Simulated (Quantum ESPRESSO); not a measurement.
# Monolayer T-MgI2: surface electronic structure, part 4 of 6

Aim: the bands that angle-resolved photoemission would see on monolayer T-MgI2, and the vacuum level.

Quantum ESPRESSO 7.5; DFT, PBEsol, plane waves, ultrasoft GBRV pseudopotentials, scalar-relativistic (the session's first sound run).

So far, gap on the k-mesh (eV): step 3 (relaxation) 3.64.

## (6) Bands by layer

The bands are solved at chosen points on the fixed potential, and their plane-wave coefficients give each state's share by layer.

Input file bands.in:

```
&control
  calculation = 'bands'
  prefix = 'pes'
  outdir = './tmp'
  pseudo_dir = './pp'
  verbosity = 'high'
/
&system
  ibrav = 0
  nat = 3
  ntyp = 2
  ecutwfc = 40.0
  ecutrho = 200.0
  occupations = 'smearing'
  nbnd = 20
  smearing = 'fd'
  degauss = 0.00147
/
&electrons
  conv_thr = 1.8e-08
  mixing_beta = 0.3
  electron_maxstep = 120
  mixing_mode = 'local-TF'
  diago_full_acc = .true.
/
ATOMIC_SPECIES
I 126.9045 i_pbesol_v1.uspp.F.UPF
Mg 24.3050 mg_pbesol_v1.4.uspp.F.UPF
CELL_PARAMETERS angstrom
 4.139999900 0.000000000 0.000000000
 -2.069999950 3.585343410 0.000000000
 0.000000000 0.000000000 18.439998380
ATOMIC_POSITIONS crystal
I 0.333333330 0.666666670 0.589731250
Mg 0.000000000 0.000000000 0.500000000
I 0.666666670 0.333333330 0.410268750
K_POINTS crystal
48
 0.33333333 0.33333333 0.00000000 1
 0.31666667 0.31666667 0.00000000 1
 0.30000000 0.30000000 0.00000000 1
 0.28333333 0.28333333 0.00000000 1
 0.26666667 0.26666667 0.00000000 1
 0.25000000 0.25000000 0.00000000 1
 ! [... 40 more points ...]
 0.36666667 0.26666667 0.00000000 1
 0.35000000 0.30000000 0.00000000 1
```

Launch:

```
OMP_NUM_THREADS=1 mpirun -n 4 pw.x -nk 4 -in bands.in > bands.out
```

Log:

```text
[banner, memory and clock lines left out]
Program PWSCF v.7.5 starts

          URL

     Atomic positions and unit cell read from directory:
     ./tmp/pes.save/

     Message from routine setup:
     using ibrav=0 with symmetry is DISCOURAGED, use correct ibrav instead

     G-vector sticks info

     bravais-lattice index     =            0
     lattice parameter (alat)  =       7.8235  a.u.
     unit-cell volume          =    1847.0922 (a.u.)^3
     number of atoms/cell      =            3
     number of atomic types    =            2
     number of electrons       =        24.00
     number of Kohn-Sham states=           20
     kinetic-energy cutoff     =      40.0000  Ry
     charge density cutoff     =     200.0000  Ry
     Exchange-correlation= SLA  PW   PSX  PSC
                           (   1   4  10   8   0   0   0)

     celldm(1)=   7.823466  celldm(2)=   0.000000  celldm(3)=   0.000000
     celldm(4)=   0.000000  celldm(5)=   0.000000  celldm(6)=   0.000000

     crystal axes: (cart. coord. in units of alat)
               a(1) = (   1.000000   0.000000   0.000000 )
               a(2) = (  -0.500000   0.866025   0.000000 )
               a(3) = (   0.000000   0.000000   4.454106 )

     reciprocal axes: (cart. coord. in units 2 pi/alat)
               b(1) = (  1.000000  0.577351 -0.000000 )
               b(2) = (  0.000000  1.154701  0.000000 )
               b(3) = (  0.000000 -0.000000  0.224512 )

     PseudoPot. # 1 for I  read from file:
     ./pp/i_pbesol_v1.uspp.F.UPF
     Pseudo is Ultrasoft + core correction, Zval =  7.0
     Generated by new atomic code, or converted to UPF format
     Using radial grid of  893 points,  6 beta functions with:
                l(1) =   0
                l(2) =   0
                l(3) =   1
                l(4) =   1
                l(5) =   2
                l(6) =   2
     Q(r) pseudized with  8 coefficients,  rinner =    1.500   1.500   1.500
                                                       1.500   1.500

     PseudoPot. # 2 for Mg read from file:
     ./pp/mg_pbesol_v1.4.uspp.F.UPF
     Pseudo is Ultrasoft, Zval = 10.0
     Generated by new atomic code, or converted to UPF format
     Using radial grid of  821 points,  7 beta functions with:
                l(1) =   0
                l(2) =   0
                l(3) =   0
                l(4) =   1
                l(5) =   1
                l(6) =   2
                l(7) =   2
     Q(r) pseudized with  8 coefficients,  rinner =    1.200   1.200   1.200
                                                       1.200   1.200

     atomic species   valence    mass     pseudopotential
     I                 7.00   126.90450     I ( 1.00)
     Mg               10.00    24.30500     Mg( 1.00)

     12 Sym. Ops., with inversion, found

                                    s                        frac. trans.

      isym =  1     identity

 cryst.   s( 1) = (     1          0          0      )
                  (     0          1          0      )
                  (     0          0          1      )

 cart.    s( 1) = (  1.0000000 -0.0000000  0.0000000 )
                  (  0.0000000  1.0000000  0.0000000 )
                  (  0.0000000  0.0000000  1.0000000 )

      isym =  2     180 deg rotation - cart. axis [1,0,0]

 cryst.   s( 2) = (     1          0          0      )
                  (    -1         -1          0      )
                  (     0          0         -1      )

 cart.    s( 2) = (  1.0000000 -0.0000000  0.0000000 )
                  (  0.0000000 -1.0000000  0.0000000 )
                  (  0.0000000  0.0000000 -1.0000000 )

      isym =  3     120 deg rotation - cryst. axis [0,0,1]

 cryst.   s( 3) = (     0          1          0      )
                  (    -1         -1          0      )
                  (     0          0          1      )

 cart.    s( 3) = ( -0.5000000 -0.8660258  0.0000000 )
                  (  0.8660250 -0.5000000  0.0000000 )
                  (  0.0000000  0.0000000  1.0000000 )

      isym =  4     120 deg rotation - cryst. axis [0,0,-1]

 cryst.   s( 4) = (    -1         -1          0      )
                  (     1          0          0      )
                  (     0          0          1      )

 cart.    s( 4) = ( -0.5000000  0.8660258  0.0000000 )
                  ( -0.8660250 -0.5000000  0.0000000 )
                  (  0.0000000  0.0000000  1.0000000 )

      isym =  5     180 deg rotation - cryst. axis [0,1,0]

 cryst.   s( 5) = (    -1         -1          0      )
[...]
cart.    s( 5) = ( -0.5000000 -0.8660258  0.0000000 )
[...]
isym =  6     180 deg rotation - cryst. axis [1,1,0]

 cryst.   s( 6) = (     0          1          0      )
[...]
cart.    s( 6) = ( -0.5000000  0.8660258  0.0000000 )
[...]
isym =  7     inversion

 cryst.   s( 7) = (    -1          0          0      )
[...]
cart.    s( 7) = ( -1.0000000  0.0000000  0.0000000 )
[...]
isym =  8     inv. 180 deg rotation - cart. axis [1,0,0]

 cryst.   s( 8) = (    -1          0          0      )
[...]
cart.    s( 8) = ( -1.0000000  0.0000000  0.0000000 )
[...]
isym =  9     inv. 120 deg rotation - cryst. axis [0,0,1]

 cryst.   s( 9) = (     0         -1          0      )
[...]
cart.    s( 9) = (  0.5000000  0.8660258  0.0000000 )
[...]
isym = 10     inv. 120 deg rotation - cryst. axis [0,0,-1]

 cryst.   s(10) = (     1          1          0      )
[...]
cart.    s(10) = (  0.5000000 -0.8660258  0.0000000 )
[...]
isym = 11     inv. 180 deg rotation - cryst. axis [0,1,0]

 cryst.   s(11) = (     1          1          0      )
                  (     0         -1          0      )
                  (     0          0          1      )

 cart.    s(11) = (  0.5000000  0.8660258  0.0000000 )
                  (  0.8660250 -0.5000000  0.0000000 )
                  (  0.0000000  0.0000000  1.0000000 )

      isym = 12     inv. 180 deg rotation - cryst. axis [1,1,0]

 cryst.   s(12) = (     0         -1          0      )
                  (    -1          0          0      )
                  (     0          0          1      )

 cart.    s(12) = (  0.5000000 -0.8660258  0.0000000 )
                  ( -0.8660250 -0.5000000  0.0000000 )
                  (  0.0000000  0.0000000  1.0000000 )

   Cartesian axes

     site n.     atom                  positions (alat units)
         1        I      tau(   1) = (  -0.0000000   0.5773500   2.6267255  )
[...]
k(    8) = (   0.2166667   0.3752779   0.0000000), wk =   0.0416667
        k(    9) = (   0.2000000   0.3464103   0.0000000), wk =   0.0416667
        k(   10) = (   0.1833333   0.3175428   0.0000000), wk =   0.0416667
        k(   11) = (   0.1666667   0.2886753   0.0000000), wk =   0.0416667
        k(   12) = (   0.1500000   0.2598077   0.0000000), wk =   0.0416667
        k(   13) = (   0.1333333   0.2309402   0.0000000), wk =   0.0416667
        k(   14) = (   0.1166667   0.2020727   0.0000000), wk =   0.0416667
        k(   15) = (   0.1000000   0.1732052   0.0000000), wk =   0.0416667
        k(   16) = (   0.0833333   0.1443376   0.0000000), wk =   0.0416667
[...]
cryst. coord.
[...]
k(   41) = (   0.4666667   0.0666667   0.0000000), wk =   0.0416667
        k(   42) = (   0.4500000   0.1000000   0.0000000), wk =   0.0416667
        k(   43) = (   0.4333333   0.1333333   0.0000000), wk =   0.0416667
        k(   44) = (   0.4166667   0.1666667   0.0000000), wk =   0.0416667
        k(   45) = (   0.4000000   0.2000000   0.0000000), wk =   0.0416667
        k(   46) = (   0.3833333   0.2333333   0.0000000), wk =   0.0416667
        k(   47) = (   0.3666667   0.2666667   0.0000000), wk =   0.0416667
        k(   48) = (   0.3500000   0.3000000   0.0000000), wk =   0.0416667

     Dense  grid:    88387 G-vectors     FFT dimensions: (  36,  36, 160)

     Smooth grid:    63213 G-vectors     FFT dimensions: (  32,  32, 144)

     Dynamical RAM for                 wfc:       2.41 MB

     Dynamical RAM for     wfc (w. buffer):       2.41 MB

     Dynamical RAM for           str. fact:       2.70 MB

     Dynamical RAM for           local pot:       0.00 MB

     Dynamical RAM for          nlocal pot:       6.62 MB

     Dynamical RAM for                qrad:       3.03 MB

     Dynamical RAM for          rho,v,vnew:       8.79 MB

     Dynamical RAM for           G-vectors:       5.54 MB

     Dynamical RAM for          h,s,v(r/c):       0.07 MB

     Dynamical RAM for          <psi|beta>:       0.02 MB

     Dynamical RAM for                 psi:       4.82 MB

     Dynamical RAM for                hpsi:       4.82 MB

     Dynamical RAM for                spsi:       4.82 MB

     Dynamical RAM for      wfcinit/wfcrot:       4.83 MB

     Dynamical RAM for           addusdens:      70.80 MB

     Check: negative core charge=   -0.000002

     The potential is recalculated from file :
     ./tmp/pes.save/charge-density

     negative rho (up, down):  8.051E-05 0.000E+00
     Starting wfcs are   13 randomized atomic wfcs +    7 random wfcs

     Band Structure Calculation
     Davidson diagonalization with overlap

     Computing kpt #:     1  of    12 on this pool

     Computing kpt #:     2  of    12 on this pool

     Computing kpt #:     3  of    12 on this pool

     Computing kpt #:     4  of    12 on this pool

     Computing kpt #:     5  of    12 on this pool

     Computing kpt #:     6  of    12 on this pool

     Computing kpt #:     7  of    12 on this pool

     Computing kpt #:     8  of    12 on this pool

     Computing kpt #:     9  of    12 on this pool

     Computing kpt #:    10  of    12 on this pool

     Computing kpt #:    11  of    12 on this pool

     Computing kpt #:    12  of    12 on this pool

     ethr =  7.50E-11,  avg # of iterations = 54.6

     End of band structure calculation

          k = 0.3333 0.5774 0.0000 (  7932 PWs)   bands (ev):

   -77.6073 -44.5621 -44.5620 -44.5607 -14.0005 -14.0005  -6.0769  -5.3892
    -5.3892  -4.8494  -3.6423  -3.6423   1.6333   3.6080   3.6080   5.0975
     5.2793   5.5037   5.5037   5.7722

          k = 0.3167 0.5485 0.0000 (  7922 PWs)   bands (ev):

   -77.6073 -44.5621 -44.5620 -44.5607 -14.0202 -13.9858  -6.0876  -5.4091
    -5.3605  -4.8147  -3.6946  -3.5919   1.6339   3.5312   3.6833   4.9890
     5.2476   5.4004   5.5607   5.7812

          k = 0.3000 0.5196 0.0000 (  7916 PWs)   bands (ev):

   -77.6073 -44.5621 -44.5619 -44.5607 -14.0465 -13.9749  -6.1076  -5.4492
    -5.2884  -4.7267  -3.7520  -3.5399   1.6404   3.4385   3.7726   4.8195
     5.1108   5.3362   5.4652   5.7529

          k = 0.2833 0.4907 0.0000 (  7920 PWs)   bands (ev):

   -77.6073 -44.5622 -44.5619 -44.5607 -14.0799 -13.9687  -6.1204  -5.4845
    -5.1920  -4.6084  -3.8105  -3.4891   1.6570   3.3439   3.8611   4.6613
     4.9297   5.2497   5.2742   5.7224

          k = 0.2667 0.4619 0.0000 (  7908 PWs)   bands (ev):

   -77.6073 -44.5622 -44.5618 -44.5607 -14.1202 -13.9678  -6.1166  -5.5010
    -5.0856  -4.4731  -3.8639  -3.4418   1.6849   3.2581   3.9285   4.5287
     4.7525   5.0725   5.0982   5.6734

          k = 0.2500 0.4330 0.0000 (  7900 PWs)   bands (ev):

   -77.6073 -44.5622 -44.5618 -44.5607 -14.1669 -13.9725  -6.0926  -5.4919
    -4.9806  -4.3282  -3.9042  -3.3996   1.7230   3.1879   3.9518   4.4176
     4.5901   4.9074   4.9136   5.5405

          k = 0.2333 0.4041 0.0000 (  7886 PWs)   bands (ev):

   -77.6073 -44.5622 -44.5617 -44.5607 -14.2193 -13.9827  -6.0492  -5.4539
    -4.8858  -4.1784  -3.9219  -3.3639   1.7687   3.1372   3.9121   4.3233
     4.4429   4.7255   4.7886   5.3509

          k = 0.2167 0.3753 0.0000 (  7892 PWs)   bands (ev):

   -77.6073 -44.5621 -44.5617 -44.5608 -14.2763 -13.9983  -5.9906  -5.3860
    -4.8064  -4.0274  -3.9088  -3.3352   1.8196   3.1072   3.8006   4.2704
     4.3011   4.5583   4.6739   5.1510

          k = 0.2000 0.3464 0.0000 (  7894 PWs)   bands (ev):

[...]
4.2673   4.4366   4.5387   4.9632

          k = 0.1833 0.3175 0.0000 (  7878 PWs)   bands (ev):

[...]
4.2478   4.3654   4.4509   4.7998

          k = 0.1667 0.2887 0.0000 (  7884 PWs)   bands (ev):

[...]
4.1174   4.3269   4.5098   4.6730

          k = 0.1500 0.2598 0.0000 (  7872 PWs)   bands (ev):

[...]
3.9557   4.2996   4.5936   4.6326

          k = 0.1333 0.2309 0.0000 (  7866 PWs)   bands (ev):

[...]
3.7990   4.2764   4.5543   4.7465

          k = 0.1167 0.2021 0.0000 (  7862 PWs)   bands (ev):

[...]
3.6579   4.2711   4.5163   4.6809

          k = 0.1000 0.1732 0.0000 (  7862 PWs)   bands (ev):

[...]
3.5418   4.2844   4.4554   4.5430

          k = 0.0833 0.1443 0.0000 (  7864 PWs)   bands (ev):

[...]
3.4660   4.2292   4.4054   4.4669

[...]
k = 0.4667 0.3464 0.0000 (  7906 PWs)   bands (ev):

[...]
4.4037   5.5878   5.6118   6.0399

          k = 0.4500 0.3753 0.0000 (  7902 PWs)   bands (ev):

[...]
4.2172   5.6439   5.6551   6.1515

          k = 0.4333 0.4041 0.0000 (  7894 PWs)   bands (ev):

[...]
4.0328   5.7014   5.7138   6.1978

          k = 0.4167 0.4330 0.0000 (  7924 PWs)   bands (ev):

[...]
4.1084   5.7553   5.7837   6.0746

          k = 0.4000 0.4619 0.0000 (  7932 PWs)   bands (ev):

   -77.6073 -44.5622 -44.5618 -44.5607 -14.0784 -13.9749  -6.2520  -5.6069
    -4.9578  -4.4776  -3.7377  -3.5227   1.4925   3.5293   3.5376   3.8581
     4.3617   5.7904   5.8513   5.9035

          k = 0.3833 0.4907 0.0000 (  7940 PWs)   bands (ev):

   -77.6073 -44.5622 -44.5619 -44.5607 -14.0583 -13.9753  -6.1899  -5.5366
    -5.1276  -4.5988  -3.7437  -3.5379   1.5721   3.5600   3.6222   4.1284
     4.6790   5.7120   5.7754   5.9136

          k = 0.3667 0.5196 0.0000 (  7952 PWs)   bands (ev):

   -77.6073 -44.5622 -44.5619 -44.5607 -14.0379 -13.9790  -6.1326  -5.4669
    -5.2663  -4.7197  -3.7239  -3.5629   1.6145   3.5434   3.6614   4.5220
     4.9990   5.5674   5.6836   5.9079

          k = 0.3500 0.5485 0.0000 (  7930 PWs)   bands (ev):

   -77.6073 -44.5621 -44.5620 -44.5607 -14.0183 -13.9871  -6.0913  -5.4110
    -5.3580  -4.8132  -3.6879  -3.5980   1.6306   3.5587   3.6548   4.9076
     5.2272   5.5090   5.5462   5.8290

     XML data file, pseudopotentials, collected wavefunctions

                                        0.00s GPU  (     688 calls)
```

Elapsed: 23 s, on 4 MPI ranks of Arm Neoverse V2, shared host; 94 s of CPU time.

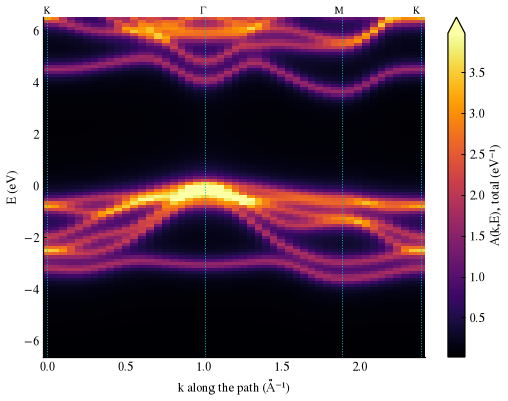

A(k,E), total over k along the path and E. Zero: valence-band maximum.

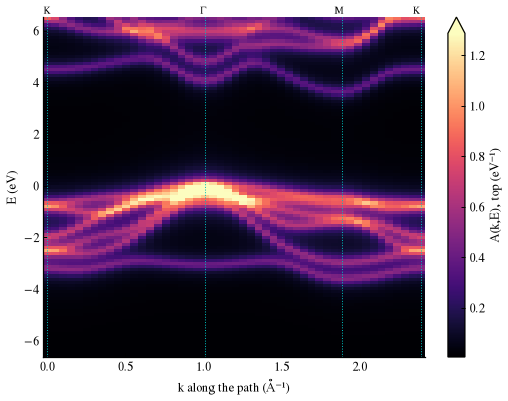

A(k,E), top over k along the path and E. Zero: valence-band maximum.

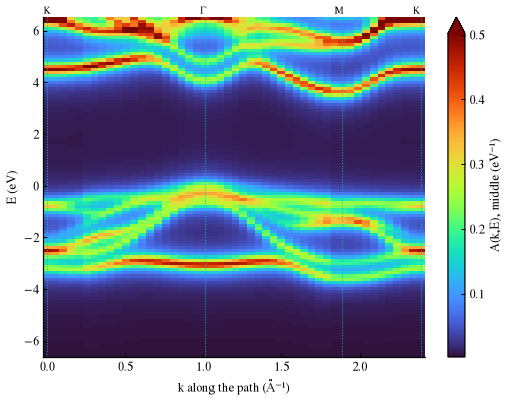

A(k,E), middle over k along the path and E. Zero: valence-band maximum.

Peaks of A(k,E) at the labelled points: for each region the eleven nearest the zero at most, each over 6 % of that point's highest, and the highest may be left out; weight and spread sum the levels within three half widths or 0.3 eV, so near peaks share levels. Peaks of the spectral function, the first 40 of 51 rows:

```csv
point,weight on,E (eV),A (1/eV),weight near the peak,rms spread of levels (eV)
K,total,-3.19,1.907,1,0
K,total,-2.51,3.542,3,0.254
K,total,-1.99,2.114,3,0.254
K,total,-0.77,3.282,2,0
K,total,4.51,1.633,1,0
K,total,6.47,3.197,2,0
K,top,-3.19,0.532,0.273,0
K,top,-2.51,1.058,0.961,0.263
K,top,-1.99,0.746,0.961,0.263
K,top,-0.77,1.053,0.641,0
K,top,4.51,0.411,0.251,0
K,top,6.47,0.86,0.538,0
K,middle,-3.19,0.259,0.138,0
K,middle,-2.51,0.482,0.307,0.132
K,middle,-0.77,0.331,0.202,0
K,middle,4.51,0.496,0.306,0
K,middle,6.47,0.836,0.523,0
Γ,total,-3.05,1.637,1,0
Γ,total,-0.27,4.609,5,0.244
Γ,total,-0.05,4.435,4,0.148
Γ,total,4.07,1.781,1,0
Γ,total,4.81,1.871,1,0
Γ,total,5.97,2.717,2,0.12
Γ,top,-3.05,0.42,0.255,0
Γ,top,-0.27,1.521,1.645,0.239
Γ,top,-0.05,1.508,1.353,0.148
Γ,top,4.07,0.469,0.265,0
Γ,top,4.81,0.49,0.266,0
Γ,top,6.01,0.698,0.476,0.113
Γ,middle,-3.05,0.475,0.296,0
Γ,middle,-0.29,0.349,0.374,0.251
Γ,middle,4.07,0.257,0.147,0
Γ,middle,4.81,0.232,0.125,0
M,total,-3.59,1.778,1,0
M,total,-2.97,1.807,1,0
M,total,-1.29,2.95,3,0.287
M,total,-0.67,2.61,3,0.313
M,total,3.63,1.648,1,0
M,total,5.51,2.656,2,0.097
M,top,-3.59,0.507,0.281,0
```

States with weight above 0.08 nearest the zero at K of the zone, within the window kept, -3.6 to 6.6 eV (levels that the program groups as degenerate share a row):

```
E (eV)  weight, total  weight, top  weight, middle
 -3.20           1.00         0.27            0.14
 -2.52           2.00         0.59            0.29
 -1.98           1.00         0.37            0.02
 -0.77           2.00         0.64            0.20
  4.51           1.00         0.25            0.31
  6.48           2.00         0.54            0.52
```

States with weight above 0.08 nearest the zero at Γ of the zone, within the window kept, -3.6 to 6.6 eV (levels that the program groups as degenerate share a row):

```csv
E (eV),"weight, total","weight, top","weight, middle"
-3.05,1.00,0.26,0.30
-0.66,1.00,0.29,0.11
-0.30,2.00,0.66,0.16
0.00,2.00,0.70,0.10
4.07,1.00,0.27,0.15
4.82,1.00,0.27,0.12
5.78,1.00,0.15,0.02
6.02,1.00,0.32,0.03
```

States with weight above 0.08 nearest the zero at M of the zone, within the window kept, -3.6 to 6.6 eV (levels that the program groups as degenerate share a row):

```
E (eV)  weight, total  weight, top  weight, middle
 -3.59           1.00         0.28            0.14
 -2.96           1.00         0.32            0.11
 -1.39           1.00         0.30            0.14
 -1.21           1.00         0.32            0.10
 -0.71           1.00         0.30            0.12
 -0.46           1.00         0.38            0.02
  3.64           1.00         0.23            0.24
  5.42           1.00         0.30            0.11
  5.61           1.00         0.28            0.20
```

(Continued in part 5 of 6.)

[Logs are printed without paths, hosts, clocks, repeated set-up lines and the standing remarks that a program may print on its own settings, such as how far it seeks lower states.]

[Hosts, paths, dates, database ids (printed as entryN), source tags and the programs' standing remarks are cut or masked in the printed files.]

[Maps of the electrostatic potential energy from the unnamed code leave out the sawtooth potential of an applied field or a dipole correction, so their vacuum need not be flat; work functions include it.]
